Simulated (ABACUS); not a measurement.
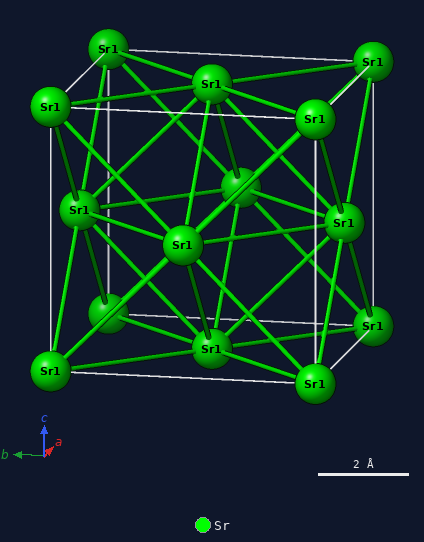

Fig. 1: The structure (ball-and-stick view of the cell 4 times as large as that of the calculation, set on its symmetry axes, seen at an oblique angle; atoms are numbered from 1 in the order of the input). Near neighbours in the crystal (not all of them lie inside the picture): Sr has 12 Sr at 4.30 Å.

**Sr: band-structure run (part 1 of 2)**

System: Sr (Fm-3m, 1 atom in the cell).
Method: Kohn-Sham DFT of a periodic cell, r2SCAN, SG15 ONCV 1.2 PBE, no spin polarisation (ABACUS 3.10.1).

The structure derives from an entry of the Crystallography Open Database.

**Input**
```python
"""ABACUS run from a structure file: ASE reads it, the script writes STRU, KPT and INPUT."""
import re
import subprocess
from ase.io import read
from ase.units import Bohr

atoms = read("POSCAR")
atoms = atoms[(-atoms.numbers).argsort(kind="stable")]  # ABACUS lists atoms element by element
pseudo = {'Sr': 'Sr_ONCV_PBE-1.2.upf'}
orbital = {'Sr': 'Sr_confined-atom_9au_3s2p2d.orb'}
magmoms = None
kmesh = [6, 6, 6]
params = {
    'suffix': 'Sr',
    'calculation': 'scf',
    'basis_type': 'lcao',
    'pseudo_dir': './',
    'orbital_dir': './',
    'symmetry': 1,
    'dft_functional': 'MGGA_X_R2SCAN+MGGA_C_R2SCAN',
    'ecutwfc': 100,
    'pseudo_rcut': 10,
    'nspin': 1,
    'nbands': 15,
    'ks_solver': 'genelpa',
    'smearing_method': 'fd',
    'smearing_sigma': 0.00367493,
    'scf_thr': 1e-07,
    'scf_nmax': 100,
    'mixing_type': 'broyden',
    'mixing_beta': 0.7,
    'cal_force': 1,
    'cal_stress': 1,
    'mixing_tau': 1,
    'out_mul': 1,
    'out_chg': 1,
}

symbols = atoms.get_chemical_symbols()
elements = list(dict.fromkeys(symbols))
lines = ["ATOMIC_SPECIES"] + [f"{e} {atoms.get_masses()[symbols.index(e)]:.4f} {pseudo[e]}" for e in elements]
if orbital:
    lines += ["", "NUMERICAL_ORBITAL"] + [orbital[e] for e in elements]
lines += ["", "LATTICE_CONSTANT", f"{1 / Bohr:.10f}", "", "LATTICE_VECTORS"]
lines += [" ".join(f"{x:.10f}" for x in v) for v in atoms.cell]
lines += ["", "ATOMIC_POSITIONS", "Direct"]
for e in elements:
    lines += ["", e, "0.0", str(symbols.count(e))]
    for i, p in enumerate(atoms.get_scaled_positions(wrap=False)):
        if symbols[i] == e:
            mag = "" if magmoms is None else " mag " + " ".join(str(x) for x in (magmoms[i] if isinstance(magmoms[i], list) else [magmoms[i]]))
            lines.append(" ".join(f"{x:.10f}" for x in p) + " 1 1 1" + mag)
open("STRU", "w").write("\n".join(lines) + "\n")
open("KPT", "w").write("K_POINTS\n0\nGamma\n%d %d %d 0 0 0\n" % tuple(kmesh))
open("INPUT", "w").write("INPUT_PARAMETERS\n" + "".join(f"{k:<20s}{v}\n" for k, v in params.items()))

done = subprocess.run(['mpirun', '-np', '4', 'abacus'])
if done.returncode:
    raise SystemExit(done.returncode)
log = open("OUT.Sr/running_scf.log").read()
print("final energy (eV):", re.findall(r"FINAL_ETOT_IS (\S+)", log))
```

**File POSCAR**
```
Sr
1.0
    0.0000000000      3.0423500000      3.0423500000
    3.0423500000      0.0000000000      3.0423500000
    3.0423500000      3.0423500000      0.0000000000
Sr
1
Direct
    0.0000000000      0.0000000000      0.0000000000
```

**File INPUT**
```
INPUT_PARAMETERS
suffix              Sr
calculation         scf
basis_type          lcao
pseudo_dir          ./
orbital_dir         ./
symmetry            1
dft_functional      MGGA_X_R2SCAN+MGGA_C_R2SCAN
ecutwfc             100
pseudo_rcut         10
nspin               1
nbands              15
ks_solver           genelpa
smearing_method     fd
smearing_sigma      0.00367493
scf_thr             1e-07
scf_nmax            100
mixing_type         broyden
mixing_beta         0.7
cal_force           1
cal_stress          1
mixing_tau          1
out_mul             1
out_chg             1
```

**File STRU**
```
ATOMIC_SPECIES
Sr 87.6200 Sr_ONCV_PBE-1.2.upf

NUMERICAL_ORBITAL
Sr_confined-atom_9au_3s2p2d.orb

LATTICE_CONSTANT
1.8897261258

LATTICE_VECTORS
0.0000000000 3.0423500000 3.0423500000
3.0423500000 0.0000000000 3.0423500000
3.0423500000 3.0423500000 0.0000000000

ATOMIC_POSITIONS
Direct

Sr
0.0
1
0.0000000000 0.0000000000 -0.0000000000 1 1 1
```

**File KPT**
```
K_POINTS
0
Gamma
6 6 6 0 0 0
```

Command:
```bash
OMP_NUM_THREADS=1 python run_abacus.py > log
```

**What the program printed**
```
ABACUS v3.10.1

               Atomic-orbital Based Ab-initio Computation at UStc

 ------------------------------------------------------------------------------------

 READING GENERAL INFORMATION
                           global_out_dir = OUT.Sr/
                           global_in_card = INPUT
                               pseudo_dir = ./
                              orbital_dir = ./
                                    DSIZE = 4
                                    GSIZE = 1

 READING UNITCELL INFORMATION
                                    ntype = 1
                  lattice constant (Bohr) = 1.88973
              lattice constant (Angstrom) = 1

 READING ATOM TYPE 1
                               atom label = Sr
                      L=0, number of zeta = 3
                      L=1, number of zeta = 2
                      L=2, number of zeta = 2
             number of atom for this type = 1

                        TOTAL ATOM NUMBER = 1
DIRECT COORDINATES
    atom                   x                   y                   z     mag                  vx                  vy                  vz
taud_Sr1            0.0000000000        0.0000000000        0.0000000000  0.0000        0.0000000000        0.0000000000        0.0000000000

                          Volume (Bohr^3) = 380.062
                             Volume (A^3) = 56.3193

 Lattice vectors: (Cartesian coordinate: in unit of a_0)
                   +0            +3.04235            +3.04235
             +3.04235                  +0            +3.04235
             +3.04235            +3.04235                  +0
 Reciprocal vectors: (Cartesian coordinate: in unit of 2 pi/a_0)
            -0.164347           +0.164347           +0.164347
            +0.164347           -0.164347           +0.164347
            +0.164347           +0.164347           -0.164347
 The esolver type has been set to : ksdft_lcao

                PAO radial cut off (Bohr) = 10

 Read in pseudopotential file is Sr_ONCV_PBE-1.2.upf
                     pseudopotential type = NC
          exchange-correlation functional = PBE
                 nonlocal core correction = 0
                        valence electrons = 10
                                     lmax = 2
                           number of zeta = 0
                     number of projectors = 6
                           L of projector = 0
                           L of projector = 0
                           L of projector = 1
                           L of projector = 1
                           L of projector = 2
                           L of projector = 2
 XC functional updated to : MGGA_X_R2SCAN+MGGA_C_R2SCAN
          exchange-correlation functional = MGGA_X_R2SCAN+MGGA_C_R2SCAN
     initial pseudo atomic orbital number = 0

 SETUP THE ELECTRONS NUMBER
            electron number of element Sr = 10
      total electron number of element Sr = 10
            AUTOSET number of electrons:  = 10
                           occupied bands = 5
                                   NLOCAL = 19
                                   NBANDS = 15
                                   NBANDS = 15
                                   NLOCAL = 19

%%%%%%%%%%%%%%%%%%%%%%%%%%%%%%%%%%%%%%%%%%%%%%%%%%%%%%%%%%%%%%%%%%%%%%%%%%%%%%%%%%%%%%%%%%%%%%%%%%%%%%%%%%
 Warning: the number of valence electrons in pseudopotential > 2 for Sr: [Kr] 5s2
 Pseudopotentials with additional electrons can yield (more) accurate outcomes, but may be less efficient.
 If you're confident that your chosen pseudopotential is appropriate, you can safely ignore this warning.
%%%%%%%%%%%%%%%%%%%%%%%%%%%%%%%%%%%%%%%%%%%%%%%%%%%%%%%%%%%%%%%%%%%%%%%%%%%%%%%%%%%%%%%%%%%%%%%%%%%%%%%%%%

 SETUP THE PLANE WAVE BASIS
 energy cutoff for charge/potential (unit:Ry) = 400
            fft grid for charge/potential = [ 54, 54, 54 ]
                        fft grid division = [ 2, 2, 2 ]
        big fft grid for charge/potential = [ 27, 27, 27 ]
                                     nbxx = 5103
                                     nrxx = 40824

 SETUP PLANE WAVES FOR CHARGE/POTENTIAL
                    number of plane waves = 51445
                         number of sticks = 1813

 PARALLEL PW FOR CHARGE/POTENTIAL
     PROC   COLUMNS(POT)             PW
        1            454          12864
        2            453          12860
        3            453          12861
        4            453          12860
 --------------- sum -------------------
        4           1813          51445
                            number of |g| = 449
                                  max |g| = 36.1661
                                  min |g| = 0.0810295

----------- Double Check Mixing Parameters Begin ------------
mixing_type: broyden
mixing_beta: 0.7
mixing_gg0: 1
mixing_gg0_min: 0.1
mixing_ndim: 8
----------- Double Check Mixing Parameters End ------------

 LATTICE VECTORS: (CARTESIAN COORDINATE: IN UNIT OF A0)
                   +0            +3.04235            +3.04235
             +3.04235                  +0            +3.04235
             +3.04235            +3.04235                  +0
                       right hand lattice = 1
                                   NORM_A = 4.30253
                                   NORM_B = 4.30253
                                   NORM_C = 4.30253
                           ALPHA (DEGREE) = 60
                           BETA  (DEGREE) = 60
                           GAMMA (DEGREE) = 60

 The lattice vectors have been changed (STRU_SIMPLE.cif)

(for optimal symmetric configuration:)
                             BRAVAIS TYPE = 3
                     BRAVAIS LATTICE NAME = 03. Cubic F (face-centered)
                                    ibrav = 3
                                    IBRAV = 3
                                  BRAVAIS = FACE CENTERED CUBIC
                       LATTICE CONSTANT A = 6.0847
Original cell was already a primitive cell.
                        ROTATION MATRICES = 48
              PURE POINT GROUP OPERATIONS = 48
                   SPACE GROUP OPERATIONS = 48
                              POINT GROUP = O_h
               POINT GROUP IN SPACE GROUP = O_h

 SETUP K-POINTS
                                    nspin = 1
                   Input type of k points = Monkhorst-Pack(Gamma)
                                   nkstot = 216
                       right hand lattice = 1
(for reciprocal lattice: )
                             BRAVAIS TYPE = 2
                     BRAVAIS LATTICE NAME = 02. Cubic I (body-centered)
                                    ibrav = 2
                       right hand lattice = 1
(for k-lattice: )
                             BRAVAIS TYPE = 2
                     BRAVAIS LATTICE NAME = 02. Cubic I (body-centered)
                                    ibrav = 2
                       right hand lattice = 1
                        ROTATION MATRICES = 48
                               nkstot_ibz = 16
K-POINTS REDUCTION ACCORDING TO SYMMETRY
     IBZ    DIRECT_X    DIRECT_Y    DIRECT_Z  WEIGHT  ibz2bz
       1  0.00000000  0.00000000  0.00000000  0.0046       0
       2  0.16666667  0.16666667  0.16666667  0.0370       1
       3  0.33333333  0.33333333  0.33333333  0.0370       2
       4  0.50000000  0.50000000  0.50000000  0.0185       3
       5  0.16666667  0.16666667  0.00000000  0.0278       7
       6  0.33333333  0.33333333  0.16666667  0.1111       8
       7  0.50000000  0.50000000  0.33333333  0.1111       9
       8  0.50000000  0.33333333  0.33333333  0.1111      10
       9  0.33333333  0.16666667  0.16666667  0.0556      11
      10  0.33333333  0.33333333  0.00000000  0.0278      14
      11  0.50000000  0.50000000  0.16666667  0.1111      15
      12 -0.33333333  0.33333333  0.33333333  0.0556      16
      13  0.50000000  0.50000000  0.00000000  0.0139      21
      14  0.50000000  0.33333333  0.16666667  0.1111      51
      15  0.50000000  0.33333333 -0.33333333  0.1111      52
      16  0.50000000  0.33333333 -0.16666667  0.0556      58

                               nkstot now = 16
[... K-POINTS DIRECT COORDINATES: 16 rows ...]

           k-point number in this process = 16
       minimum distributed K point number = 16
[... stars of the k points ...]

[... K-POINTS CARTESIAN COORDINATES: 16 rows ...]

[... K-POINTS DIRECT COORDINATES: 16 rows ...]

 SETUP PLANE WAVES FOR WAVE FUNCTIONS
     energy cutoff for wavefunc (unit:Ry) = 100
              fft grid for wave functions = [ 54, 54, 54 ]
                    number of plane waves = 7799
                         number of sticks = 511

 PARALLEL PW FOR WAVE FUNCTIONS
     PROC   COLUMNS(POT)             PW
        1            128           1950
        2            128           1951
        3            128           1951
        4            127           1947
 --------------- sum -------------------
        4            511           7799

 SET NONLOCAL PSEUDOPOTENTIAL PROJECTORS
 max number of nonlocal projetors among all species is 6

 -------------------------------------------
 SELF-CONSISTENT
 -------------------------------------------

 SETUP SEARCHING RADIUS FOR PROGRAM TO SEARCH ADJACENT ATOMS
                  longest orb rcut (Bohr) = 9
   longest nonlocal projector rcut (Bohr) = 2.88
                     search radius (Bohr) = 23.8
              searching radius is (Bohr)) = 23.8
         searching radius unit is (Bohr)) = 1.89
                         PeriodicBoundary = 1
                        Radius(unit:lat0) = 12.6
                                   glayer = [ 5, 5, 5 ]
                             glayer_minus = [ 4, 4, 4 ]

Find the coordinate range of the input atom(unit:lat0).
                                  min_tau = [ -24.3, -24.3, -24.3 ]
                                  max_tau = [ 24.3, 24.3, 24.3 ]
                                BoxNumber = [ 9, 9, 9 ]

 SETUP EXTENDED REAL SPACE GRID FOR GRID INTEGRATION
                          real space grid = [ 54, 54, 54 ]
                 big cell numbers in grid = [ 27, 27, 27 ]
             meshcell numbers in big cell = [ 2, 2, 2 ]
                        extended fft grid = [ 37, 37, 37 ]
                dimension of extened grid = [ 102, 102, 102 ]
                            UnitCellTotal = 125
              Atom number in sub-FFT-grid = 1
    Local orbitals number in sub-FFT-grid = 19
                                ParaV.nnr = 8500
                                 init_chg = atomic

 LCAO ALGORITHM --------------- ION=   1  ELEC=   1--------------------------------

 Density error is 0.0429082794034
----------------------------------------------------------
     Energy           Rydberg                 eV
----------------------------------------------------------
 E_KohnSham     -62.2869732573       -847.4577474724
 E_Harris       -63.2001366092       -859.8819722642
 E_Fermi        0.3710135133         5.0478978158
----------------------------------------------------------

 LCAO ALGORITHM --------------- ION=   1  ELEC=   2--------------------------------

 Density error is 0.017739404059
----------------------------------------------------------
     Energy           Rydberg                 eV
----------------------------------------------------------
 E_KohnSham     -62.2976671183       -847.6032449167
 E_Harris       -62.4944882036       -850.2811331632
 E_Fermi        0.3736643689         5.0839645569
----------------------------------------------------------

 LCAO ALGORITHM --------------- ION=   1  ELEC=   3--------------------------------
```
